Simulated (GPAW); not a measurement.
Consider Sn (I4_1/amd).

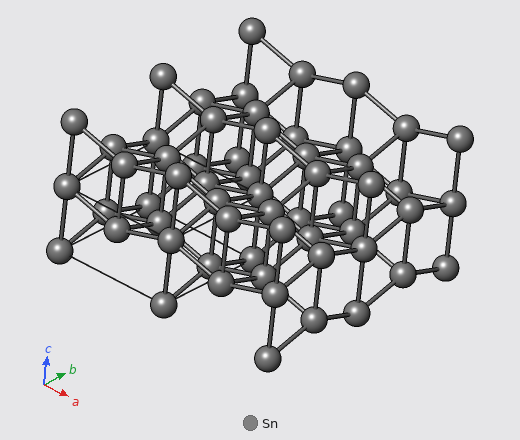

The structure (tin grey). 2×2×2 conventional cells are drawn. Some periodic images of atoms are drawn too.

```xyz
2
Lattice="-2.9196 2.9196 1.5938 2.9196 -2.9196 1.5938 2.9196 2.9196 -1.5938" Properties=species:S:1:pos:R:3 pbc="T T T"
Sn    0.0000    2.9196    0.7969
Sn    0.0000    0.0000    0.0000
```

Absorber: atom 1, with 4 Sn at 3.03 Å and 2 Sn at 3.19 Å (6-fold, site symmetry -4m2). Method: GPAW, PBE, excited-electron core hole (neutral cell), 12-atom cell with 6.7 Å between holes, 5×5×5 k points, dipole transitions, Gaussian full width 8.49 eV.

The database entry behind the starting cell differs from later determinations by our own check (about 0.15 % long, nanocrystals), so it need not match the best structure at ambient conditions.

Question: Where do the maxima of the Sn K edge fall?

Main maxima up to 27 eV above the zero (height): 4.6 eV (1.23) and 24.4 eV (1.01). A K edge sees empty p states on the absorber. 

The Sn K spectrum (energy from the lowest empty level; intensity scaled to a mean of 1 over the first 20 eV; polarised curves are means over the symmetry-equivalent atoms):

```csv
E (eV),isotropic,ε ⊥ c,ε ∥ c
-2.0,0.45,0.43,0.49
-0.5,0.69,0.67,0.74
1.0,0.94,0.91,0.99
2.5,1.13,1.11,1.17
4.0,1.22,1.22,1.24
5.5,1.22,1.23,1.19
7.0,1.14,1.17,1.08
8.5,1.04,1.08,0.97
10.0,0.96,0.99,0.90
11.5,0.90,0.91,0.89
13.0,0.87,0.86,0.91
14.5,0.87,0.84,0.93
16.0,0.88,0.85,0.95
17.5,0.91,0.89,0.95
19.0,0.94,0.93,0.96
20.5,0.97,0.97,0.98
22.0,1.00,1.00,1.00
23.5,1.01,1.01,1.01
25.0,1.01,1.01,1.01
26.5,1.00,1.01,0.99
28.0,0.99,1.01,0.97
29.5,0.97,0.99,0.93
31.0,0.93,0.95,0.88
```

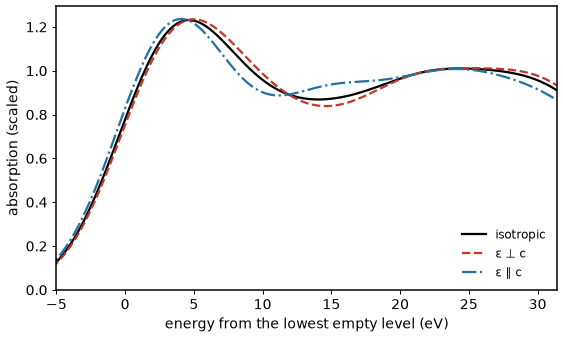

The Sn K edge.

The script folds with a Gaussian, whereas the core hole's own line is a Lorentzian, so the onset is too steep and the first peak too high. The structure is a published determination, not relaxed.

Measured cost of the runs behind these results (GPAW, PBE, Sn, cutoff 430 eV), all on 4 MPI ranks of Arm Neoverse V2, shared host:

| run | atoms | k-mesh | spectrum's k-mesh | empty bands | core hole | wall time |
| --- | --- | --- | --- | --- | --- | --- |
| SCF | 2 | 9×9×9 | – | – | – | 10 s |
| core-level spectrum | 12 | 4×4×4 | 5×5×5 | 196 | XCH | 18 min |

[Banner, clock and machine lines of the logs are left out without a mark of their own.]

[Logs are printed without paths, hosts, clocks, repeated set-up lines and the standing remarks that a program may print on its own settings, such as how far it seeks lower states.]

[Hosts, paths, dates, database ids (printed as entryN), source tags and the programs' standing remarks are cut or masked in the printed files.]

[Lists of maxima count a maximum above −3 eV only where it reaches 4 % of the highest in the window and stands out from its surroundings by 2 % of it (1.5 % where it reaches 55 %); shoulders and weaker maxima are passed over, and of the rest the first, up to two pre-edge ones and the few strongest are named.]
